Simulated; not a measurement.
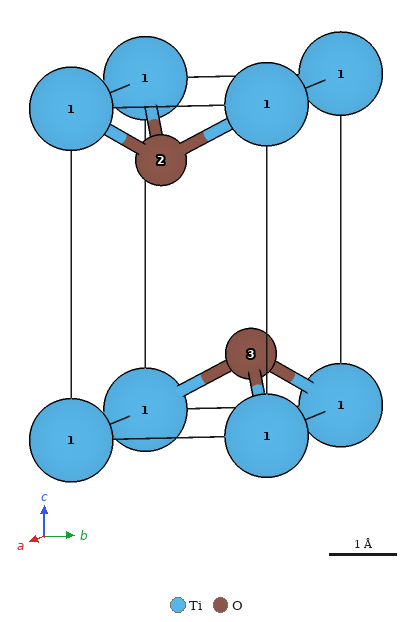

The structure as given in the input (ball-and-stick view of the cell of the calculation, seen slightly off an axis; atoms are numbered from 1 in the order of the input). An atom can appear more than once, as a periodic image.

## TiO2: single-point calculation

System: TiO2 (P-3m1, 3 atoms in the cell).
Method: DFT PBEsol, scalar-relativistic, plane waves, PAW, no spin polarisation.

The structure was made by swapping elements on the sites of another compound; it need not be a known phase. It belongs to a series of runs on one base structure; here: band edges sought over the zone. Figures and captions count atoms from 1; the log counts them from 0 in places.

Input file:
```yaml
crystal:
  lattice:
    - [2.9581175975, 0.0, 0.0]
    - [-1.4790587987, 2.5618049868, 0.0]
    - [0.0, 0.0, 5.0438106195]
  atoms:
    - { symbol: Ti, position: [0.0, 0.0, 0.0] }
    - { symbol: O, position: [0.6666666667, 0.3333333333, 0.8095841832] }
    - { symbol: O, position: [0.3333333333, 0.6666666667, 0.1904158168] }
basis:
  ecutwfc: 420
kpoints:
  mp_grid: { grid: [12, 12, 6] }
  band_path: { path: [VBM, CBM], npoints: 2 }
hamiltonian:
  xc: pbesol
scf:
  occupations: { method: gaussian, width: 0.02 }
output:
  forces: true
  stress: true
  eigenvalues: true
checkpoint:
  read: start.run
  write: ck
  compress: false
  write_wavefunctions: false
  write_every: 100000
```

Machine: 1 thread of Intel Xeon @ 2.50GHz (Skylake/Cascade Lake), 64 GiB of memory available, shared host.

Command:
```bash
dft run input.yaml --threads 1 --pin off --max-ram 2560MiB --backend cpu --events-out ev --progress --plain --runs-dir out
```

What the program printed:
```
Engine: dft, x86_64-unknown-linux-gnu
Pseudopotentials: kind: paw
Pseudopotential: Ti, paw, valence charge 12, recommended cutoff 420 eV (normal), Ti.paw
Pseudopotential: O, paw, valence charge 6, recommended cutoff 420 eV (normal), O.paw
Functional definition: PBEsol
  exchange = pbesol_x
  correlation = pbesol_c
Crystal: 3 atoms, lattice volume = 38.223 Å³
Basis set: ecut = 420 eV, 737 PW (Γ), exchange–correlation on 40×40×72 points (8 copies of the dense FFT grid, shifted against one another)
Bands: 16, of which v1, the nominal top of the filled ones, is band 12 counted from 1 (11 counted from 0)
Symmetry: 12 space group operations
Space group: P-3m1 (ITA 164), of the structure as read, at distance tolerance 3.4e-5 Å
k-points: 100 of 864
Non-local potential: Ti, projectors of the file, l = 0: 3, l = 1: 2, l = 2: 3, l = 3: 1
Non-local potential: O, projectors of the file, l = 0: 2, l = 1: 2, l = 2: 1
PAW form: soft (Blöchl's): semilocal exchange-correlation on the pseudo side does not see the compensation charge
PAW frozen core: Ti, regenerated for the run's functional, and the local potential with it (the file was generated under x = pbe(κ = 0.804, μ = 0.2195149727645171), c = pbe(β = 0.06672455060314922))
PAW frozen core: O, regenerated for the run's functional, and the local potential with it (the file was generated under x = pbe(κ = 0.804, μ = 0.2195149727645171), c = pbe(β = 0.06672455060314922))
PAW one-centre angular grid: Ti, 590 points (default); XC on 64 Gauss nodes
PAW one-centre angular grid: O, 110 points (default); XC on 64 Gauss nodes
Initial density: read from a saved state, or passed on in memory by an earlier SCF of this step, an earlier step, the calling program or the single point that the run made first
Stability of the state it starts from, as read at its close in the unpolarized treatment: not read negative (Ritz values of 1 − χ₀K, real part plus size of imaginary part, from 1.0 to 1.8, by its mixing steps under the symmetry group of the SCF that read it)
Initial wavefunctions: pseudopotential atomic-orbital guess
Functional: x = pbesol(κ = 0.804, μ = 0.12345679012345678), c = pbesol(β = 0.046)
iter 1 solved again at ethr=1.19e-8 eV; its pass at ethr=3.10e-3 eV (dr2=2.87e-6 eV) is discarded
SCF iter   1: F=—  HF=-3599.416677 eV  |F-HF|=—  |Δ(HF+E_count)|=         —  Δρ=2.90e-7  dr2=1.73e-11  ethr=1.19e-8  ⟨swp⟩=4.1  Hψ=13640  notcnv=0
eigensolver tolerance schedule: the retry pair's looser diagonalisation over-reported the residual by 165629.09 of it (diagonalisation noise at 1.76 of the residual, at the tolerance the schedule requests for it); recorded, not acted on — ethr = c·dr2/N_el stays at c = 1.0e-1
preconditioner: auto → none  [insulator: Δε(μ)=2.677 eV  Ē_g=10.149 eV  σ=0.020 eV  W_gap=1.00  n_scr=10 (ndim 8)  ℏωp=24.0 eV  f_vac=0.216  D(μ)=0.00/eV (n_scr^D=0)  ε∞_Penn≈6.6]
SCF iter   2: F=-3599.416677 eV  HF=-3599.416677 eV  |F-HF|=2.18e-11  |Δ(HF+E_count)|=   9.63e-9  Δρ=2.09e-7  dr2=1.74e-11  ethr=1.00e-12  ⟨swp⟩=5.8  Hψ=6156  notcnv=0
SCF 1 converged in 2 iterations: F = -3599.416677 eV  dr2 = 1.74e-11
  greatest PAW one-centre occupation: 0.999 electrons in one spin orbital (limit 2), on the Ti atom at site 0 (counted from 0), in its partial waves of l = 0
NSCF: frozen V_eff on 34 k-points
NSCF: frozen V_eff on 34 k-points
NSCF: frozen V_eff on 34 k-points
NSCF: frozen V_eff on 34 k-points
NSCF: frozen V_eff on 34 k-points
NSCF: frozen V_eff on 2 k-points
NSCF: frozen V_eff on 5 k-points
NSCF: frozen V_eff on 23 k-points
NSCF: frozen V_eff on 4 k-points
NSCF: frozen V_eff on 14 k-points
NSCF: frozen V_eff on 10 k-points
NSCF: frozen V_eff on 7 k-points
NSCF: frozen V_eff on 19 k-points
NSCF: frozen V_eff on 3 k-points
SCF converged after 2 iterations
Free energy (F): -3599.416677 eV
Harris-Foulkes:  -3599.416677 eV  (|F-HF|=2.18e-11)
Internal energy: -3599.416677 eV  (E = F + TS)
E sigma→0 (E₀):  -3599.416677 eV
Fermi energy:    6.670327 eV
--- Per-component energies (eV) ---
  E_band       = -272.017479
  E_kinetic    = 622.352467
  E_local      = -2367.236272  (includes V_loc(G=0)·N_el)
  E_nonlocal   = 100.314957
  E_hartree    = 960.013405
  E_xc         = -243.552941
  E_vxc        = -309.965990  (∫ρ·V_xc dr)
  E_paw        = -1324.353191  (= ΣΔE_a)
  E_vpaw       = -237.514367  (= ΣTr[D̂ρ^β])
  E_aug_tail   = 0.005121  (compensation charges beyond the density's cutoff)
  E_ewald      = -1347.170183
  E_core_change = 0.209960  (= ΣΔE_core)
  E_smearing   = -0.000000  (= −TS)
  E_closure    = 0.000000  (closes the sum)
  Σ components = -3599.416677   (vs F -3599.416677, Δ=0.00e0)
--- Forces (eV/Å), atoms counted from 1 ---
  atom   1  Ti     0.00000000    -0.00000000     0.00000000
  atom   2  O     -0.00000000     0.00000000     0.00111618
  atom   3  O     -0.00000000    -0.00000000    -0.00111618
  max |Σ_I F_I| component: 2.78e-17 eV/Å
--- Stress (GPa, compression-positive) ---
       -0.004350       0.000000       0.000000
        0.000000      -0.004350      -0.000000
        0.000000      -0.000000       0.083952
  P = ⅓ Tr σ = 0.0251 GPa (0.251 kbar)
--- Band table (eV; the first three rows and the last of 100) ---
  k-point 0: bands = ["-50.7055", "-27.1022", "-26.7995", "-26.7995", "-12.2370", "-10.2832", "1.1973", "1.4986", "1.4986", "4.9416", "5.0763", "5.0763", "8.0145", "8.0145", "9.7873", "12.3814"]
  k-point 1: bands = ["-50.7055", "-27.1023", "-26.7995", "-26.7995", "-12.2247", "-10.3022", "1.3011", "1.5003", "1.5003", "4.7524", "5.0719", "5.0719", "8.0130", "8.0130", "9.8039", "12.3883"]
  k-point 2: bands = ["-50.7055", "-27.1027", "-26.7994", "-26.7994", "-12.1994", "-10.3408", "1.5035", "1.5035", "1.5400", "4.3556", "5.0632", "5.0632", "8.0100", "8.0100", "9.8302", "12.4020"]
  k-point 99: bands = ["-50.6100", "-27.2524", "-27.2524", "-26.9319", "-10.8054", "-10.8054", "1.5840", "1.5840", "2.4446", "3.7936", "3.7936", "4.0688", "8.2841", "9.3497", "9.3497", "11.8727"]
```

Summary:

```csv
quantity,value
outcome,converged
space group (tolerance 0.01 Å),P-3m1 (164)
electrons treated,24
free energy,−3599.4167 eV
Fermi energy,6.670 eV
gap on the k-point mesh,2.68 eV
gap on the band path,2.67 eV
pressure,0.03 GPa
largest force (length of the vector),0.001 eV/Å
wall time,7.5 s
peak memory,0.41 GiB
```
